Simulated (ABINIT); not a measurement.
# SnS2 (Berndtite-2T): G0W0 in ABINIT against the wavefunction cutoff in GW

How does the gap of SnS2 (Berndtite-2T) converge in the wavefunction cutoff in GW?

Method: PBE and many-body steps on it, plane waves, in ABINIT 10.8.3.

The database entry behind the starting cell differs from later determinations by our own check (c about 0.5 % short), so it need not match the best structure at ambient conditions.

### Step 1. The starting structure

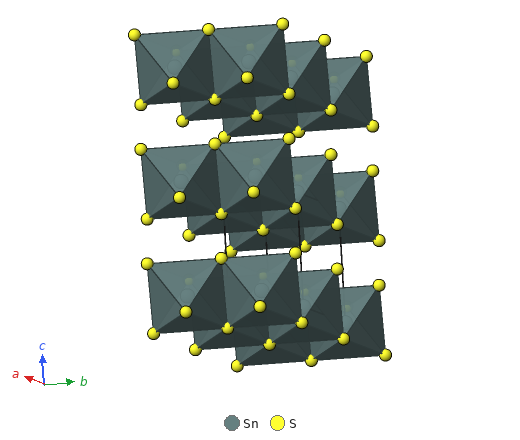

The cell as given, from a free direction (tin teal, sulfur yellow). 2×1×2 cells are drawn. Some periodic images of atoms are drawn too.

As a file:

```cif
data_structure
_symmetry_space_group_name_H-M 'P 1'
_symmetry_Int_Tables_number 1
_cell_length_a 3.6390
_cell_length_b 3.6390
_cell_length_c 5.8680
_cell_angle_alpha 90.000
_cell_angle_beta 90.000
_cell_angle_gamma 120.000
_cell_volume 67.30
loop_
_atom_site_label
_atom_site_type_symbol
_atom_site_fract_x
_atom_site_fract_y
_atom_site_fract_z
_atom_site_occupancy
Sn1 Sn 0.00000 0.00000 0.00000 1
S2 S 0.33333 0.66667 0.25000 1
S3 S 0.66667 0.33333 0.75000 1
```

The cell and positions come from the Crystallography Open Database and are kept as given unless a step says otherwise.

### Step 2. Screening, 3×3×2 mesh, 122 bands, screening to 163.3 eV

This step: ABINIT 10.8.3; RPA screening on PBE, plane waves, norm-conserving pseudopotentials.

The RPA dielectric matrix is built and inverted for each q.

run.abi

```
acell 3*1.0 Angstrom
rprim 
  3.639000000016 -0.000000000004 0.000000000000
  -1.819500000005 3.151466444388 0.000000000000
  0.000000000000 0.000000000000 5.868000000000
ntypat 2
znucl 50 16
natom 3
typat 1 2 2
xred 
  0.000000000000 0.000000000000 0.000000000000
  0.333333333333 0.666666666667 0.250000000000
  0.666666666667 0.333333333333 0.750000000000
pp_dirpath "pseudos"
pseudos "Sn.upf, S.upf"
ecut 32
ngkpt 3 3 2
nshiftk 1
shiftk 0 0 0
kptopt 1
chksymbreak 0
istwfk *1
occopt 1
irdwfk 1
optdriver 3
nband 122
ecuteps 6
inclvkb 2
awtr 1
symchi 1
ecutwfn 9.6
indata_prefix "in"
outdata_prefix "out"
tmpdata_prefix "tmp"
```

The run is started by

```console
OMP_NUM_THREADS=1 mpirun -n 8 abinit run.abi > log
```

Output:

```text
.Version 10.8.3 of ABINIT. v10.8.2 released Aug 2026.

 Symmetries : space group P-3 m 1 (#164); Bravais hP (primitive hexag.)
[... echo of the input left out ...]
== DATASET  1 ==================================================================
-   mpi_nproc: 8, omp_nthreads: 1 (-1 if OMP is not activated)

--- !DatasetInfo
iteration_state: {dtset: 1, }
dimensions: {natom: 3, nkpt: 6, mband: 122, nsppol: 1, nspinor: 1, nspden: 1, mpw: 652, }
cutoff_energies: {ecut:   9.6, pawecutdg:  -1.0, }
electrons: {nelect:   2.60000000E+01, charge:   0.00000000E+00, occopt:   1.00000000E+00, tsmear:   1.00000000E-02, }

 SCREENING: Calculation of the susceptibility and dielectric matrices

 Based on a program developped by R.W. Godby, V. Olevano, G. Onida, and L. Reining.
 Incorporated in ABINIT by V. Olevano, G.-M. Rignanese, and M. Torrent.
.Using double precision arithmetic ; gwpc =  8

[... cell and pseudopotentials left out ...]
--------------------------------------------------------------------------------

 ==== K-mesh for the wavefunctions ====
 Number of points in the irreducible wedge :     6
[... list of points left out ...]
 Together with 12 symmetry operations and time-reversal symmetry
 yields    18 points in the full Brillouin Zone.

 ==== Q-mesh for the screening function ====
 Number of points in the irreducible wedge :     6
[... list of points left out ...]
 Together with 12 symmetry operations and time-reversal symmetry
 yields    18 points in the full Brillouin Zone.

 setmesh: FFT mesh size selected  =    15x   15x   27
          total number of points  =         6075

 vcoul_init : cutoff-mode = AUXILIARY_FUNCTION
 q-points for optical limit:   1
     1)      0.000010    0.000020    0.000030

- screening: taking advantage of time-reversal symmetry
- Maximum band index for partially occupied states nbvw = 13
- Remaining bands to be divided among processors   nbcw = 109
- Number of bands treated by each node ~13

 Number of electrons calculated from density =   25.1318; Expected =   26.0000
 average of density, n =  0.055340
 r_s =    1.6279
 omega_plasma =   22.6922 [eV]

 calculating chi0 at frequencies [eV] :
  1    0.000000E+00    0.000000E+00
  2    0.000000E+00    2.269219E+01

--------------------------------------------------------------------------------
  q-point number  1        q = ( 0.000000, 0.000000, 0.000000) [r.l.u.]
--------------------------------------------------------------------------------
[... chi0 elements left out ...]
 For q-point:  0.000010 0.000020 0.000030
  dielectric constant =  10.9882
  dielectric constant without local fields =  12.8184

  Average fulfillment of the sum rule on Im[epsilon] for q-point    1 :     81.75  [%]
[... wings left out ...]
  q-point number  2        q = ( 0.333333, 0.000000, 0.000000) [r.l.u.]
--------------------------------------------------------------------------------
[... chi0 elements left out ...]
  Average fulfillment of the sum rule on Im[epsilon] for q-point    2 :     92.14  [%]

 [... 4 further q-points ...]
```

It took 5.1 s on 8 MPI ranks of Intel Xeon Platinum 8488C (Sapphire Rapids), shared host; peak memory 0.66 GiB; 39 s of CPU time.

Numbers from this step:

```
ε∞ with local fields, on this mesh, along the program's q direction : 10.99
the same without local fields                                       : 12.82
plasma frequency                                                    : 22.69 eV
plane waves in the screening matrix                                 : 313
```

Local fields lower ε∞ by 14 %. On a Γ-centred mesh this coarse the value itself is usually too large, while a short band sum pulls it down.

### Step 3. 9.6 Ha

This step: G0W0 on PBE, plane waves, norm-conserving pseudopotentials.

run.abi, as its differences from that of step 2:

```diff
@@ -24,8 +24,17 @@
 irdwfk 1
-optdriver 3
+optdriver 4
 nband 122
+gwcalctyp 0
+ecutsigx 9.6
+symsigma 1
+nkptgw 2
+kptgw 
+  0.0000000000 0.0000000000 0.0000000000
+  0.3333333333 0.0000000000 0.5000000000
+bdgw 
+  11 15
+  12 15
 ecuteps 6
-inclvkb 2
-awtr 1
-symchi 1
+irdscr 1
+ppmodel 1
 ecutwfn 9.6
```

Output:

```text
.Version 10.8.3 of ABINIT. v10.8.2 released Aug 2026.

 Symmetries : space group P-3 m 1 (#164); Bravais hP (primitive hexag.)
[... echo of the input left out ...]
== DATASET  1 ==================================================================
-   mpi_nproc: 8, omp_nthreads: 1 (-1 if OMP is not activated)

--- !DatasetInfo
iteration_state: {dtset: 1, }
dimensions: {natom: 3, nkpt: 6, mband: 122, nsppol: 1, nspinor: 1, nspden: 1, mpw: 652, }
cutoff_energies: {ecut:   9.6, pawecutdg:  -1.0, }
electrons: {nelect:   2.60000000E+01, charge:   0.00000000E+00, occopt:   1.00000000E+00, tsmear:   1.00000000E-02, }

 SIGMA: Calculation of the GW corrections

 Based on a program developped by R.W. Godby, V. Olevano, G. Onida, and L. Reining.
 Incorporated in ABINIT by V. Olevano, G.-M. Rignanese, and M. Torrent.
.Using double precision arithmetic ; gwpc =  8

[... cell and pseudopotentials left out ...]
--------------------------------------------------------------------------------

 ==== K-mesh for the wavefunctions ====
 Number of points in the irreducible wedge :     6
[... list of points left out ...]
 Together with 12 symmetry operations and time-reversal symmetry
 yields    18 points in the full Brillouin Zone.

 ==== Q-mesh for screening function ====
 Number of points in the irreducible wedge :     6
[... list of points left out ...]
 Together with 12 symmetry operations and time-reversal symmetry
 yields    18 points in the full Brillouin Zone.

 vcoul_init : cutoff-mode = AUXILIARY_FUNCTION
 q-points for optical limit:   1
     1)      0.000010    0.000020    0.000030
 setmesh: FFT mesh size selected  =    18x   18x   32
          total number of points  =        10368

 Number of electrons calculated from density =   25.1318; Expected =   26.0000
 average of density, n =  0.055340
 r_s =    1.6279
 omega_plasma =   22.6922 [eV]

 === KS Band Gaps ===
  >>>> For spin  1
   Minimum direct gap =   1.9522 [eV], located at k-point      :   0.0000  0.0000  0.0000
   Fundamental gap    =   1.8905 [eV], Top of valence bands at :   0.0000  0.0000  0.0000
                                       Bottom of conduction at :   0.3333  0.0000  0.5000
 SIGMA fundamental parameters:
 PLASMON POLE MODEL  1
 number of plane-waves for SigmaX                  639
 number of plane-waves for SigmaC and W            313
 number of plane-waves for wavefunctions           639
 number of bands                                   122
 number of independent spin polarizations            1
 number of spinorial components                      1
 number of k-points in IBZ                           6
 number of q-points in IBZ                           6
 number of symmetry operations                      12
 number of k-points in BZ                           18
 number of q-points in BZ                           18
 number of frequencies for dSigma/dE                 9
 frequency step for dSigma/dE [eV]                0.25
 number of omega for Sigma on real axis              0
 max omega for Sigma on real axis  [eV]           0.00
 zcut for avoiding poles [eV]                     0.10

 EPSILON^-1 parameters (SCR file):
 dimension of the eps^-1 matrix on file            313
 dimension of the eps^-1 matrix used               313
 number of plane-waves for wavefunctions           639
 number of bands                                   122
 number of q-points in IBZ                           6
 number of frequencies                               2
 number of real frequencies                          1
 number of imag frequencies                          1

 matrix elements of self-energy operator (all in [eV])

 Perturbative Calculation

--- !SelfEnergy_ee
iteration_state: {dtset: 1, }
kpoint     : [   0.000,    0.000,    0.000, ]
spin       : 1
KS_gap     :    1.952
QP_gap     :    2.715
Delta_QP_KS:    0.762
data: !SigmaeeData |
     Band     E0 <VxcDFT>   SigX SigC(E0)      Z dSigC/dE  Sig(E)    E-E0       E
       11   3.379 -13.329 -15.782   2.134   0.767  -0.303 -13.574  -0.245   3.134
       12   3.379 -13.329 -15.782   2.134   0.767  -0.303 -13.574  -0.245   3.134
       13   3.772 -13.451 -16.103   2.106   0.768  -0.302 -13.871  -0.420   3.353
       14   5.724 -12.699  -8.656  -3.611   0.794  -0.259 -12.356   0.343   6.067
       15   7.427 -10.621  -6.317  -4.021   0.808  -0.238 -10.392   0.229   7.656

--- !SelfEnergy_ee
iteration_state: {dtset: 1, }
kpoint     : [   0.333,    0.000,    0.500, ]
spin       : 1
KS_gap     :    2.437
QP_gap     :    3.068
Delta_QP_KS:    0.631
data: !SigmaeeData |
     Band     E0 <VxcDFT>   SigX SigC(E0)      Z dSigC/dE  Sig(E)    E-E0       E
       12   2.696 -12.510 -15.319   2.285   0.769  -0.301 -12.913  -0.402   2.294
       13   3.225 -13.106 -15.639   2.146   0.767  -0.303 -13.403  -0.297   2.928
       14   5.663 -12.469  -8.755  -3.292   0.792  -0.263 -12.135   0.334   5.996
       15   8.753 -10.742  -6.228  -4.145   0.801  -0.248 -10.447   0.295   9.048

== END DATASET(S) ==============================================================
================================================================================

 -outvars: echo values of variables after computation  --------
           etotal      0.0000000000E+00
            nband         122
             nkpt           6
          spgroup         164
 [... the other variables as echoed above ...]

 Calculation completed.
```

Elapsed: 7 s, on 8 MPI ranks; peak memory 0.88 GiB.

This step gave:

* G0W0 gap on the points computed: 2.643 eV
* starting gap on the mesh: 1.890 eV
* k of the valence top: 0, 0, 0
* k of the conduction bottom: 0.3333, 0, 0.5
* Z at the valence top: 0.768
* Z at the conduction bottom: 0.792
* least direct G0W0 gap on the computed points: 2.714 eV

### Step 4. Screening, 3×3×2 mesh, 122 bands, screening to 163.3 eV

This step: RPA screening on PBE, plane waves, norm-conserving pseudopotentials.

run.abi, as its differences from that of step 3:

```diff
@@ -24,18 +24,9 @@
 irdwfk 1
-optdriver 4
+optdriver 3
 nband 122
-gwcalctyp 0
-ecutsigx 9.6
-symsigma 1
-nkptgw 2
-kptgw 
-  0.0000000000 0.0000000000 0.0000000000
-  0.3333333333 0.0000000000 0.5000000000
-bdgw 
-  11 15
-  12 15
 ecuteps 6
-irdscr 1
-ppmodel 1
-ecutwfn 9.6
+inclvkb 2
+awtr 1
+symchi 1
+ecutwfn 16
 indata_prefix "in"
```

Output:

```text
.Version 10.8.3 of ABINIT. v10.8.2 released Aug 2026.

 Symmetries : space group P-3 m 1 (#164); Bravais hP (primitive hexag.)
[... echo of the input left out ...]
== DATASET  1 ==================================================================
-   mpi_nproc: 8, omp_nthreads: 1 (-1 if OMP is not activated)

--- !DatasetInfo
iteration_state: {dtset: 1, }
dimensions: {natom: 3, nkpt: 6, mband: 122, nsppol: 1, nspinor: 1, nspden: 1, mpw: 1400, }
cutoff_energies: {ecut:  16.0, pawecutdg:  -1.0, }
electrons: {nelect:   2.60000000E+01, charge:   0.00000000E+00, occopt:   1.00000000E+00, tsmear:   1.00000000E-02, }

 SCREENING: Calculation of the susceptibility and dielectric matrices

 Based on a program developped by R.W. Godby, V. Olevano, G. Onida, and L. Reining.
 Incorporated in ABINIT by V. Olevano, G.-M. Rignanese, and M. Torrent.
.Using double precision arithmetic ; gwpc =  8

[... cell and pseudopotentials left out ...]
--------------------------------------------------------------------------------

 ==== K-mesh for the wavefunctions ====
 Number of points in the irreducible wedge :     6
[... list of points left out ...]
 Together with 12 symmetry operations and time-reversal symmetry
 yields    18 points in the full Brillouin Zone.

 ==== Q-mesh for the screening function ====
 Number of points in the irreducible wedge :     6
[... list of points left out ...]
 Together with 12 symmetry operations and time-reversal symmetry
 yields    18 points in the full Brillouin Zone.

 setmesh: FFT mesh size selected  =    18x   18x   32
          total number of points  =        10368

 vcoul_init : cutoff-mode = AUXILIARY_FUNCTION
 q-points for optical limit:   1
     1)      0.000010    0.000020    0.000030

- screening: taking advantage of time-reversal symmetry
- Maximum band index for partially occupied states nbvw = 13
- Remaining bands to be divided among processors   nbcw = 109
- Number of bands treated by each node ~13

 Number of electrons calculated from density =   25.9083; Expected =   26.0000
 average of density, n =  0.057050
 r_s =    1.6115
 omega_plasma =   23.0401 [eV]

 calculating chi0 at frequencies [eV] :
  1    0.000000E+00    0.000000E+00
  2    0.000000E+00    2.304011E+01

--------------------------------------------------------------------------------
  q-point number  1        q = ( 0.000000, 0.000000, 0.000000) [r.l.u.]
--------------------------------------------------------------------------------
[... chi0 elements left out ...]
 For q-point:  0.000010 0.000020 0.000030
  dielectric constant =  10.9953
  dielectric constant without local fields =  12.8108

  Average fulfillment of the sum rule on Im[epsilon] for q-point    1 :     79.94  [%]
[... wings left out ...]
  q-point number  2        q = ( 0.333333, 0.000000, 0.000000) [r.l.u.]
--------------------------------------------------------------------------------
[... chi0 elements left out ...]
  Average fulfillment of the sum rule on Im[epsilon] for q-point    2 :     87.40  [%]

 [... 4 further q-points ...]
```

The job ended after 5.9 s (8 MPI ranks; peak memory 0.79 GiB; 46 s of CPU time).

This step gave:

```yaml
eps_infinity_with_local_fields_on_this_mesh_along_the_program_s_q_direction: 11.00
the_same_without_local_fields: 12.81
plasma_frequency: 23.04 eV
plane_waves_in_the_screening_matrix: 313
```

### Step 5. 16 Ha

The self-energy is evaluated for the states that the input lists, and the levels follow from it, in one-shot runs by the linearised quasiparticle equation.

This step: G0W0 on PBE, plane waves, norm-conserving pseudopotentials.

run.abi, as its differences from that of step 4:

```diff
@@ -24,8 +24,17 @@
 irdwfk 1
-optdriver 3
+optdriver 4
 nband 122
+gwcalctyp 0
+ecutsigx 16
+symsigma 1
+nkptgw 2
+kptgw 
+  0.0000000000 0.0000000000 0.0000000000
+  0.3333333333 0.0000000000 0.5000000000
+bdgw 
+  11 15
+  12 15
 ecuteps 6
-inclvkb 2
-awtr 1
-symchi 1
+irdscr 1
+ppmodel 1
 ecutwfn 16
```

Output:

```text
.Version 10.8.3 of ABINIT. v10.8.2 released Aug 2026.

 Symmetries : space group P-3 m 1 (#164); Bravais hP (primitive hexag.)
[... echo of the input left out ...]
== DATASET  1 ==================================================================
-   mpi_nproc: 8, omp_nthreads: 1 (-1 if OMP is not activated)

--- !DatasetInfo
iteration_state: {dtset: 1, }
dimensions: {natom: 3, nkpt: 6, mband: 122, nsppol: 1, nspinor: 1, nspden: 1, mpw: 1400, }
cutoff_energies: {ecut:  16.0, pawecutdg:  -1.0, }
electrons: {nelect:   2.60000000E+01, charge:   0.00000000E+00, occopt:   1.00000000E+00, tsmear:   1.00000000E-02, }

 SIGMA: Calculation of the GW corrections

 Based on a program developped by R.W. Godby, V. Olevano, G. Onida, and L. Reining.
 Incorporated in ABINIT by V. Olevano, G.-M. Rignanese, and M. Torrent.
.Using double precision arithmetic ; gwpc =  8

[... cell and pseudopotentials left out ...]
--------------------------------------------------------------------------------

 ==== K-mesh for the wavefunctions ====
 Number of points in the irreducible wedge :     6
[... list of points left out ...]
 Together with 12 symmetry operations and time-reversal symmetry
 yields    18 points in the full Brillouin Zone.

 ==== Q-mesh for screening function ====
 Number of points in the irreducible wedge :     6
[... list of points left out ...]
 Together with 12 symmetry operations and time-reversal symmetry
 yields    18 points in the full Brillouin Zone.

 vcoul_init : cutoff-mode = AUXILIARY_FUNCTION
 q-points for optical limit:   1
     1)      0.000010    0.000020    0.000030
 setmesh: FFT mesh size selected  =    24x   24x   40
          total number of points  =        23040

 Number of electrons calculated from density =   25.9083; Expected =   26.0000
[...]
number of omega for Sigma on real axis              0
 max omega for Sigma on real axis  [eV]           0.00
 zcut for avoiding poles [eV]                     0.10

 EPSILON^-1 parameters (SCR file):
 dimension of the eps^-1 matrix on file            313
 dimension of the eps^-1 matrix used               313
 number of plane-waves for wavefunctions          1387
 number of bands                                   122
 number of q-points in IBZ                           6
 number of frequencies                               2
 number of real frequencies                          1
 number of imag frequencies                          1

 matrix elements of self-energy operator (all in [eV])

 Perturbative Calculation

--- !SelfEnergy_ee
iteration_state: {dtset: 1, }
kpoint     : [   0.000,    0.000,    0.000, ]
spin       : 1
KS_gap     :    1.952
QP_gap     :    2.681
Delta_QP_KS:    0.729
data: !SigmaeeData |
     Band     E0 <VxcDFT>   SigX SigC(E0)      Z dSigC/dE  Sig(E)    E-E0       E
       11   3.379 -13.506 -15.959   2.135   0.768  -0.301 -13.750  -0.244   3.135
       12   3.379 -13.506 -15.959   2.135   0.768  -0.301 -13.750  -0.244   3.135
       13   3.772 -13.460 -16.121   2.096   0.768  -0.303 -13.894  -0.434   3.339
[...]
--- !SelfEnergy_ee
iteration_state: {dtset: 1, }
kpoint     : [   0.333,    0.000,    0.500, ]
spin       : 1
KS_gap     :    2.437
QP_gap     :    3.028
Delta_QP_KS:    0.591
data: !SigmaeeData |
     Band     E0 <VxcDFT>   SigX SigC(E0)      Z dSigC/dE  Sig(E)    E-E0       E
[...]
14   5.663 -12.410  -8.728  -3.317   0.792  -0.263 -12.121   0.290   5.952
       15   8.753 -10.739  -6.256  -4.157   0.801  -0.249 -10.477   0.261   9.014

== END DATASET(S) ==============================================================
================================================================================

 -outvars: echo values of variables after computation  --------
           etotal      0.0000000000E+00
            nband         122
             nkpt           6
          spgroup         164
 [... the other variables as echoed above ...]

 Calculation completed.
```

Run time: 7.2 s. Hardware: 8 MPI ranks; peak memory 0.97 GiB; 56 s of CPU time.

This step gave:

```
G0W0 gap on the points computed              : 2.613 eV
starting gap on the mesh                     : 1.890 eV
k of the valence top                         : 0, 0, 0
k of the conduction bottom                   : 0.3333, 0, 0.5
Z at the valence top                         : 0.768
Z at the conduction bottom                   : 0.792
least direct G0W0 gap on the computed points : 2.68 eV
```

The gap on the mesh goes from 1.89 eV to 2.61 eV, a correction of +0.72 eV.

(Continued in part 2 of 2.)

[Paths, hosts, dates, memory and timing lines, banners, echoed tables and standing remarks are left out of the program output.]

[Logs are printed without paths, hosts, clocks, repeated set-up lines and the standing remarks that a program may print on its own settings, such as how far it seeks lower states.]

[Runs of the session that timed out or met a known fault of the program may be left out.]

[Hosts, paths, dates, database ids (printed as entryN), source tags and the programs' standing remarks are cut or masked in the printed files.]

[G0W0 gaps are taken among the corrected bands and points alone; a level outside them can change the order at an edge.]

[Where the unnamed code stands beside ABINIT at settings called matched, ABINIT's density can come from a denser mesh and the files from another edition; pairs whose starting gaps differed by over 0.03 eV were left out, so agreement reads better than it is.]
